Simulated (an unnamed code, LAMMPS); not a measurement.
## How settings change the result for amorphous Ge (75 atoms)

Aim: see how far forces, energy and pressure of amorphous Ge (75 atoms) move when the settings change, and what each change costs. A setting counts as converged where the r.m.s. difference of forces stays under 1 % of the r.m.s. force.

Method: Kohn-Sham DFT, PBE, PAW (set soft_2), plane waves, in the unnamed code.

## (1) Starting point

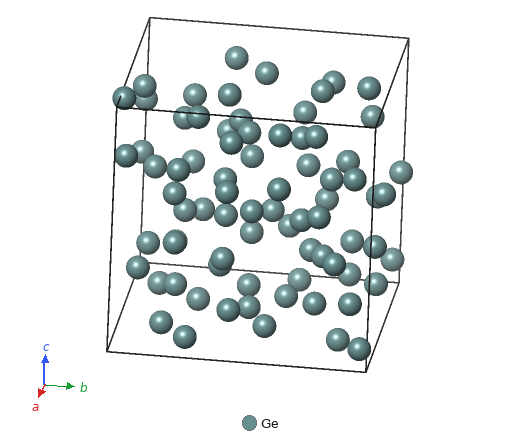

Start, viewed slightly off an axis; germanium teal. Some periodic images of atoms are drawn too.

The cell holds 75 atoms: 75 Ge. Cell: a = 12.122 Å, b = 12.122 Å, c = 12.122 Å, α = 90.0°, β = 90.0°, γ = 90.0°. 75 atoms (75 Ge) placed at random at 5.08 g/cm³, melted at 3500 K for 10 ps at fixed volume with the Tersoff potential (Tersoff, Phys. Rev. B 39, 5566 (1989)). Quenched from 3500 K to 700 K at 20 K/ps and fixed volume, held 5 ps.

Before any run, some limits are plain. The quench rate of 20 K/ps is orders of magnitude faster than experiment, which tends to freeze in extra defects. The network of bonds at the start is that of the classical potential that made the cell, and needn't be the one that DFT or experiment would give. Only the Γ point is sampled in the main run, in a cell whose shortest periodic width is 12 Å.

## (2) How the cell was made

A classical potential makes the cell.

This step: classical MD, Tersoff potential (Tersoff, Phys. Rev. B 39, 5566 (1989)) (LAMMPS 22 Jul 2025 - Update 4).

File in.lmp:

```
# melt-quench of Ge75
units metal
atom_style atomic
boundary p p p
region box block 0 12.1221 0 12.1221 0 12.1221
create_box 1 box
mass 1 72.6300   # Ge
create_atoms 1 random 75 138434 NULL overlap 2.07 maxtry 2000
pair_style tersoff
pair_coeff * * SiCGe.tersoff Ge
neigh_modify delay 0 every 1 check yes
thermo_style custom step time temp pe press density
thermo_modify norm yes
timestep 0.001
thermo 100
min_style cg
minimize 1e-4 1e-4 200 2000
reset_timestep 0
velocity all create 3500 138435 mom yes dist gaussian
fix lim all nve/limit 0.05
fix lan all langevin 3500 3500 0.1 138436 zero yes
thermo 500
run 1000 post no
unfix lim
unfix lan
thermo 1666
fix md all nvt temp 3500 3500 0.1
run 10000 post no
unfix md
thermo 14000
fix md all nvt temp 3500 700 0.1
run 140000 post no
unfix md
thermo 2500
fix md all nvt temp 700 700 0.1
run 5000 post no
unfix md
write_dump all custom glass.dump id type xs ys zs modify sort id
```

Started as:

```
> lmp -in in.lmp -log none -nocite
```

Numbers of over 12 decimals in the logs are rounded to 6 here.

What it wrote:

```text
LAMMPS (22 Jul 2025 - Update 4)
Created orthogonal box = (0 0 0) to (12.1221 12.1221 12.1221)
Created 75 atoms
   Step          Time           Temp          PotEng         Press         Density
         0   0              0             -1.7288149      37049.64       5.078001
        46   0.046          0             -2.8918926      9313.6146      5.078001
46 steps with 75 atoms
Minimization stats:
  Stopping criterion = energy tolerance
  Energy initial, next-to-last, final =
     -1.72881485682061  -2.89170110737772  -2.89189263048464
  Force two-norm initial, final = 58.931317 1.9058736
  Iterations, force evaluations = 46 76
   Step          Time           Temp          PotEng         Press         Density
         0   0              3500          -2.8918926      29388.354      5.078001
       500   0.5            3541.6604     -2.761488      -13299.543      5.078001
[... 5 lines left out ...]
      3332   3.332          2565.0606     -2.7740682     -39782.039      5.078001
      4998   4.998          3719.0574     -2.8064869      4285.5565      5.078001
      6664   6.664          3422.4548     -2.8238432     -6497.8287      5.078001
      8330   8.33           3567.7788     -2.8814429      4399.1796      5.078001
      9996   9.996          3510.3707     -2.798855      -2849.9125      5.078001
[... 1 line left out ...]
10000 steps with 75 atoms
   Step          Time           Temp          PotEng         Press         Density
[... 12 lines left out ...]
140000 steps with 75 atoms
   Step          Time           Temp          PotEng         Press         Density
    151000   151            733.9126      -3.4595517     -8745.3667      5.078001
    152500   152.5          630.69823     -3.4607165     -3698.6972      5.078001
    155000   155            736.44289     -3.456377      -7053.4016      5.078001
    156000   156            641.98863     -3.4605972     -9100.8925      5.078001
5000 steps with 75 atoms
```

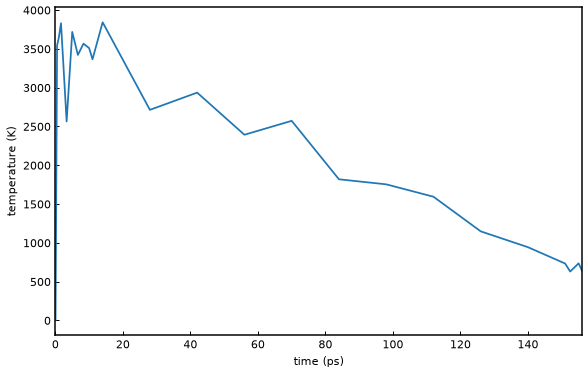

Temperature against time.

## (3) Plane-wave single point

The first run fixes the reference, at a cutoff of 420 eV.

File input.yaml:

```yaml
crystal:
  lattice:
    - [12.1221, 0.0, 0.0]
    - [0.0, 12.1221, 0.0]
    - [0.0, 0.0, 12.1221]
  atoms:
    - { symbol: Ge, position: [0.38311, 0.95531, 0.13114] }
    - { symbol: Ge, position: [0.00203, 0.97121, 0.09343] }
    - { symbol: Ge, position: [0.73387, 0.50589, 0.51917] }
    - { symbol: Ge, position: [0.07907, 0.00672, 0.69656] }
    - { symbol: Ge, position: [0.22983, 0.89892, 0.7546] }
    - { symbol: Ge, position: [0.08696, 0.00115, 0.4836] }
    - { symbol: Ge, position: [0.79298, 0.18066, 0.05954] }
    - { symbol: Ge, position: [0.34655, 0.54252, 0.38556] }
    - { symbol: Ge, position: [0.47692, 0.08256, 0.26067] }
    - { symbol: Ge, position: [0.53035, 0.78556, 0.59842] }
    - { symbol: Ge, position: [0.76325, 0.0794, 0.26456] }
    - { symbol: Ge, position: [0.59066, 0.38226, 0.58792] }
    - { symbol: Ge, position: [0.06825, 0.32938, 0.58957] }
    - { symbol: Ge, position: [0.18486, 0.25592, 0.30578] }
    - { symbol: Ge, position: [0.31801, 0.82139, 0.59675] }
    - { symbol: Ge, position: [0.74239, 0.76185, 0.16672] }
    - { symbol: Ge, position: [0.67812, 0.69165, 0.47844] }
    - { symbol: Ge, position: [0.8291, 0.22784, 0.70023] }
    - { symbol: Ge, position: [0.72752, 0.74155, 0.84133] }
    - { symbol: Ge, position: [0.89555, 0.03244, 0.76562] }
    - { symbol: Ge, position: [0.78421, 0.40612, 0.33555] }
    - { symbol: Ge, position: [0.29702, 0.11146, 0.03334] }
    - { symbol: Ge, position: [0.88619, 0.43422, 0.84913] }
    - { symbol: Ge, position: [0.6227, 0.49616, 0.08626] }
    - { symbol: Ge, position: [0.4317, 0.70536, 0.26736] }
    - { symbol: Ge, position: [0.35152, 0.03091, 0.85195] }
    - { symbol: Ge, position: [0.37212, 0.20799, 0.36712] }
    - { symbol: Ge, position: [0.6107, 0.97129, 0.36826] }
    - { symbol: Ge, position: [0.69887, 0.20203, 0.55397] }
    - { symbol: Ge, position: [0.42747, 0.7256, 0.91698] }
    - { symbol: Ge, position: [0.1453, 0.62918, 0.7185] }
    - { symbol: Ge, position: [0.48286, 0.37837, 0.40144] }
    - { symbol: Ge, position: [0.41276, 0.27633, 0.02433] }
    - { symbol: Ge, position: [0.07052, 0.34848, 0.8904] }
    - { symbol: Ge, position: [0.80817, 0.58057, 0.08378] }
    - { symbol: Ge, position: [0.89409, 0.62193, 0.89798] }
    - { symbol: Ge, position: [0.12417, 0.19993, 0.74539] }
    - { symbol: Ge, position: [0.21862, 0.65814, 0.53194] }
    - { symbol: Ge, position: [0.21702, 0.74202, 0.87673] }
    - { symbol: Ge, position: [0.76077, 0.90042, 0.69254] }
    - { symbol: Ge, position: [0.21048, 0.48324, 0.8905] }
    - { symbol: Ge, position: [0.03237, 0.19295, 0.4403] }
    - { symbol: Ge, position: [0.68497, 0.85128, 0.00539] }
    - { symbol: Ge, position: [0.07795, 0.57991, 0.22658] }
    - { symbol: Ge, position: [0.57644, 0.38517, 0.92797] }
    - { symbol: Ge, position: [0.14381, 0.82414, 0.07204] }
    - { symbol: Ge, position: [0.94074, 0.63072, 0.69484] }
    - { symbol: Ge, position: [0.85013, 0.77818, 0.56028] }
    - { symbol: Ge, position: [0.33286, 0.45969, 0.06708] }
    - { symbol: Ge, position: [0.49314, 0.91121, 0.96834] }
    - { symbol: Ge, position: [0.23588, 0.44219, 0.55671] }
    - { symbol: Ge, position: [0.60898, 0.37769, 0.2447] }
    - { symbol: Ge, position: [0.07785, 0.62511, 0.00957] }
    - { symbol: Ge, position: [0.32188, 0.40286, 0.73141] }
    - { symbol: Ge, position: [0.23675, 0.45212, 0.24757] }
    - { symbol: Ge, position: [0.8789, 0.91453, 0.22712] }
    - { symbol: Ge, position: [0.32607, 0.18786, 0.72559] }
    - { symbol: Ge, position: [0.53442, 0.66672, 0.75982] }
    - { symbol: Ge, position: [0.11561, 0.14755, 0.14061] }
    - { symbol: Ge, position: [0.57519, 0.20409, 0.13798] }
    - { symbol: Ge, position: [0.97626, 0.29483, 0.07666] }
    - { symbol: Ge, position: [0.26767, 0.84392, 0.25423] }
    - { symbol: Ge, position: [0.61624, 0.77304, 0.31493] }
    - { symbol: Ge, position: [0.90042, 0.42588, 0.65234] }
    - { symbol: Ge, position: [0.11814, 0.72324, 0.36227] }
    - { symbol: Ge, position: [0.38222, 0.08718, 0.53836] }
    - { symbol: Ge, position: [0.59247, 0.9966, 0.57823] }
    - { symbol: Ge, position: [0.50962, 0.45871, 0.75519] }
    - { symbol: Ge, position: [0.26922, 0.93533, 0.44623] }
    - { symbol: Ge, position: [0.83945, 0.00985, 0.97866] }
    - { symbol: Ge, position: [0.45712, 0.61965, 0.0809] }
    - { symbol: Ge, position: [0.92716, 0.45278, 0.18228] }
    - { symbol: Ge, position: [0.82791, 0.22436, 0.40203] }
    - { symbol: Ge, position: [0.74635, 0.28679, 0.89139] }
    - { symbol: Ge, position: [0.95863, 0.85675, 0.41417] }
kpoints:
  mp_grid: { grid: [1, 1, 1] }
hamiltonian:
  xc: pbe
scf:
  occupations: { method: fermi_dirac, width: 0.05 }
output:
  forces: true
  stress: true
  populations: true
  dos:
    method: { smearing: { sigma: 0.08 } }
    de: 0.1
    projected: { site_lists: { Ge: [Ge] } }
  eigenvalues: true
  write_density: true
  write_potential: true
  volumetric_format: npy
  elf: true
```

Started as:

```
> dft run input.yaml --threads 4 --pin off --max-ram 8192MiB --backend cpu --events-out ev --progress --plain --runs-dir out
```

What it wrote:

```text
Engine: dft, x86_64-unknown-linux-gnu
Pseudopotentials: kind: paw
Pseudopotential: Ge, paw, valence charge 14, recommended cutoff 420 eV (normal), Ge.paw
[... 5 lines on functional and potentials left out ...]
Crystal: 75 atoms, lattice volume = 1781.286 Å³
Basis set: ecut = 420 eV, 34889 PW (Γ), exchange–correlation on 180×180×180 points (8 copies of the dense FFT grid, shifted against one another)
Bands: 630, of which v1, the nominal top of the filled ones, is band 525 counted from 1 (524 counted from 0)
Symmetry: 1 space group operations
Space group: P1 (ITA 1), of the structure as read, at distance tolerance 1.2e-4 Å
k-points: 1
[... 3 lines on functional and potentials left out ...]
Initial density: superposition of atomic densities (neutral atoms: chi_scale 0, normalization atom), corrected by the library's trained network
Initial wavefunctions: pseudopotential atomic-orbital guess
Functional: x = pbe(κ = 0.804, μ = 0.219515), c = pbe(β = 0.066725)
SCF iter   1: F=—  HF=-322104.314527 eV  |F-HF|=—  |Δ(HF+E_count)|=         —  Δρ=3.35e-3  dr2=5.55e-1  ethr=1.77e-3  ⟨swp⟩=6.0  Hψ=2232  notcnv=0
preconditioner: auto → LDOS  [metal: Δε(μ)=0.109 eV  Ē_g=22.125 eV  σ=0.050 eV  W_gap=0.50  n_scr=460 (ndim 8)  ℏωp=28.5 eV  f_vac=0.093  D(μ)=19.13/eV (n_scr^D=80)  β→1.0]
SCF iter   2: F=—  HF=-322104.233706 eV  |F-HF|=—  |Δ(HF+E_count)|=   8.08e-2  Δρ=1.96e-3  dr2=1.98e-1  ethr=5.29e-5  ⟨swp⟩=2.0  Hψ=1269  notcnv=0  defer=79
SCF iter   3: F=—  HF=-322104.186353 eV  |F-HF|=—  |Δ(HF+E_count)|=   4.74e-2  Δρ=4.97e-4  dr2=1.48e-2  ethr=1.89e-5  ⟨swp⟩=2.0  Hψ=1102  notcnv=0  defer=79
SCF iter   4: F=—  HF=-322104.183326 eV  |F-HF|=—  |Δ(HF+E_count)|=   3.03e-3  Δρ=1.48e-4  dr2=1.01e-3  ethr=1.41e-6  ⟨swp⟩=2.0  Hψ=868  notcnv=0  defer=79
SCF iter   5: F=—  HF=-322104.183246 eV  |F-HF|=—  |Δ(HF+E_count)|=   8.02e-5  Δρ=5.52e-5  dr2=1.55e-4  ethr=9.62e-8  ⟨swp⟩=2.0  Hψ=1076  notcnv=0  defer=79
SCF iter   6: F=—  HF=-322104.183234 eV  |F-HF|=—  |Δ(HF+E_count)|=   1.14e-5  Δρ=2.01e-5  dr2=1.80e-5  ethr=1.48e-8  ⟨swp⟩=2.0  Hψ=1077  notcnv=0  defer=79
SCF iter   7: F=—  HF=-322104.184799 eV  |F-HF|=—  |Δ(HF+E_count)|=   1.56e-3  Δρ=7.48e-6  dr2=2.30e-6  ethr=1.71e-9  ⟨swp⟩=2.0  Hψ=1155  notcnv=0  defer=79
SCF iter   8: F=—  HF=-322104.184799 eV  |F-HF|=—  |Δ(HF+E_count)|=   2.18e-7  Δρ=2.70e-6  dr2=2.51e-7  ethr=2.19e-10  ⟨swp⟩=2.0  Hψ=1077  notcnv=0  defer=79
SCF iter   9: F=-322104.184799 eV  HF=-322104.184799 eV  |F-HF|=7.86e-9  |Δ(HF+E_count)|=   6.05e-9  Δρ=1.04e-6  dr2=2.83e-8  ethr=9.52e-12  ⟨swp⟩=12.0  Hψ=4167  notcnv=0
SCF 1 converged in 9 iterations: F = -322104.184799 eV  dr2 = 2.83e-8
  greatest PAW one-centre occupation: 0.998 electrons in one spin orbital (limit 2), on the Ge atom at site 22 (counted from 0), in its partial waves of l = 2
SCF converged after 9 iterations
Free energy (F): -322104.184799 eV
Harris-Foulkes:  -322104.184799 eV  (|F-HF|=7.86e-9)
Internal energy: -322104.014236 eV  (E = F + TS)
E sigma→0 (E₀):  -322104.099517 eV
Entropy (-TS):   -0.170563 eV (-2.274 meV/atom)
Fermi energy:    7.749330 eV
--- Per-component energies (eV) ---
  E_band       = -11813.050547
  E_kinetic    = 8322.295299
  E_local      = -192602.394441  (includes V_loc(G=0)·N_el)
  E_nonlocal   = 31318.414714
  E_hartree    = 84651.288243
  E_xc         = -5655.762704
  E_vxc        = -4826.438434  (∫ρ·V_xc dr)
  E_paw        = -151412.813565  (= ΣΔE_a)
  E_vpaw       = -23327.541897  (= ΣTr[D̂ρ^β])
  E_aug_tail   = 0.022857  (compensation charges beyond the density's cutoff)
  E_ewald      = -96725.064638
  E_smearing   = -0.170563  (= −TS)
  E_closure    = 0.000000  (closes the sum)
  Σ components = -322104.184799   (vs F -322104.184799, Δ=0.00e0)
--- Forces (eV/Å), atoms counted from 1 ---
  atom   1  Ge     0.23424766     0.53612507     0.31678436
  atom   2  Ge     1.67496746     0.38766853    -0.84900891
  atom   3  Ge     0.88112462    -1.32774874    -0.26175645
  atom   4  Ge    -0.46913896     0.35394360    -0.88125166
  atom   5  Ge     0.33111372     0.22448640     0.75643810
  atom   6  Ge    -0.84863749     0.24874714     0.98419692
  atom   7  Ge    -0.50719031     0.82339651     0.66478395
  atom   8  Ge     0.91206723     0.26415392     0.17840087
  atom   9  Ge     0.19227686    -1.07169081    -0.07324220
  atom  10  Ge    -0.11319368     0.23722475    -0.14037105
  atom  11  Ge    -0.09958880     0.10200308     0.44665826
  atom  12  Ge     0.26897007    -0.87981811    -1.18381854
  atom  13  Ge     0.00775441    -0.43798371     0.00338800
  atom  14  Ge    -0.76808976    -0.28822638    -0.14316882
[...]
atom  74  Ge     0.13130525     0.08818290    -0.89152518
  atom  75  Ge     0.64672176    -0.00144992    -0.65001345
  max |Σ_I F_I| component: 5.75e-6 eV/Å
--- Stress (GPa, compression-positive) ---
        1.863015       0.665708       0.113297
        0.665708       1.978843      -0.106002
        0.113297      -0.106002       3.211773
  P = ⅓ Tr σ = 2.3512 GPa (23.512 kbar)
--- Band table (eV) ---
  k-point 0: bands = ["-17.1270", "-17.0942", "-17.0795", "-17.0657", [... 614 levels ...], "12.7895", "12.8729", "12.9590", "12.9911", "13.0588", "13.0853", "13.1240", "13.1540", "13.2311", "13.2692", "13.2928", "13.3312"]
--- Löwdin populations: 75 sites ---
  site symbol       q [e]
     0     Ge     13.9823
     1     Ge     13.9879
     2     Ge     13.9711
[...]
74     Ge     13.9866
  spilling = 0.001736 (of n_electrons = 1050.000000)
```

Run time: 29 s. Hardware: 4 threads of Intel Xeon Platinum 8488C (Sapphire Rapids), shared host; peak memory 3.1 GiB; 85 s of CPU time.

Read from the output:

```
free energy                             : -322104.1848 eV
free energy per atom                    : -4294.7225 eV/atom
SCF cycles                              : 9
pressure                                : 2.351 GPa
r.m.s. force component                  : 0.632 eV/Å
longest force                           : 2.039 eV/Å
Fermi energy                            : 7.749 eV
levels partly filled by over 2 per cent : 4
spilling of the projection              : 0.001736
```

The r.m.s. force component of 0.63 eV/Å and the pressure of 2.4 GPa set the scale for the differences below.

## (4) K-mesh 2×2×2

Large cells are often run on few k-points; this run checks whether the reference had enough.

input.yaml, the sections that differ from step 3:

```yaml
kpoints:
  mp_grid: { grid: [2, 2, 2] }
output:
  forces: true
  stress: true
  populations: true
  dos:
    method: { smearing: { sigma: 0.1 } }
    de: 0.1
    projected: { site_lists: { Ge: [Ge] } }
  eigenvalues: true
# crystal, hamiltonian, scf: as in step 3
```

What it wrote:

```text
[...]
Crystal: 75 atoms, lattice volume = 1781.286 Å³
Basis set: ecut = 420 eV, 34889 PW (Γ), exchange–correlation on 180×180×180 points (8 copies of the dense FFT grid, shifted against one another)
Bands: 630, of which v1, the nominal top of the filled ones, is band 525 counted from 1 (524 counted from 0)
Symmetry: 1 space group operations
[...]
k-points: 8
[...]
SCF iter   1: F=—  HF=-322104.254579 eV  |F-HF|=—  |Δ(HF+E_count)|=         —  Δρ=2.33e-3  dr2=2.81e-1  ethr=1.77e-3  ⟨swp⟩=5.9  Hψ=17687  notcnv=0  defer=68
[...]
SCF iter   8: F=—  HF=-322104.185957 eV  |F-HF|=—  |Δ(HF+E_count)|=   1.77e-7  Δρ=2.25e-6  dr2=2.12e-7  ethr=1.61e-10  ⟨swp⟩=2.0  Hψ=8600  notcnv=0  defer=631
SCF iter   9: F=-322104.185957 eV  HF=-322104.185957 eV  |F-HF|=1.80e-8  |Δ(HF+E_count)|=   7.45e-9  Δρ=9.32e-7  dr2=3.15e-8  ethr=9.52e-12  ⟨swp⟩=8.6  Hψ=20081  notcnv=0
SCF 1 converged in 9 iterations: F = -322104.185957 eV  dr2 = 3.15e-8
[...]
SCF converged after 9 iterations
Free energy (F): -322104.185957 eV
[...]
Internal energy: -322104.003762 eV  (E = F + TS)
E sigma→0 (E₀):  -322104.094860 eV
Entropy (-TS):   -0.182195 eV (-2.429 meV/atom)
Fermi energy:    7.756618 eV
[...]
Σ components = -322104.185957   (vs F -322104.185957, Δ=0.00e0)
--- Forces (eV/Å), atoms counted from 1 ---
  atom   1  Ge     0.18705366     0.63838944     0.25369513
  atom   2  Ge     1.49987854     0.37706595    -0.69280199
  atom   3  Ge     0.82418053    -1.22238160    -0.23992087
  atom   4  Ge    -0.56770021     0.43840147    -0.87070281
[...]
atom  75  Ge     0.68876511     0.06082169    -0.88294927
  max |Σ_I F_I| component: 1.69e-5 eV/Å
--- Stress (GPa, compression-positive) ---
        2.050266       0.616719      -0.073280
        0.616719       2.132751      -0.189033
       -0.073280      -0.189033       2.653008
  P = ⅓ Tr σ = 2.2787 GPa (22.787 kbar)
--- Band table (eV; the first three rows and the last of 8) ---
[...]
--- Löwdin populations: 75 sites ---
  site symbol       q [e]
     0     Ge     13.9638
     1     Ge     13.9877
     2     Ge     13.9689
[...]
74     Ge     13.9869
  spilling = 0.001737 (of n_electrons = 1050.000000)
```

Run time: 4 min. Hardware: 4 threads; peak memory 7.5 GiB; 15 min of CPU time.

The program notes that it cut back its work space to fit the memory limit.

Forces differ from the reference by 114 meV/Å r.m.s., 18 % of their size, far over a tolerance of 1 %; the pressure by -0.072 GPa. It took 4 min and 9 cycles; the reference's time can't be set against it, since the two runs asked for unlike analyses. This is the tighter run, so the reference isn't converged in this setting (nor is this run shown to be).

(Part 1 of 3 ends here.)

[Logs are printed without paths, hosts, clocks, repeated set-up lines and the standing remarks that a program may print on its own settings, such as how far it seeks lower states.]

[Hosts, paths, dates, database ids (printed as entryN), source tags and the programs' standing remarks are cut or masked in the printed files.]
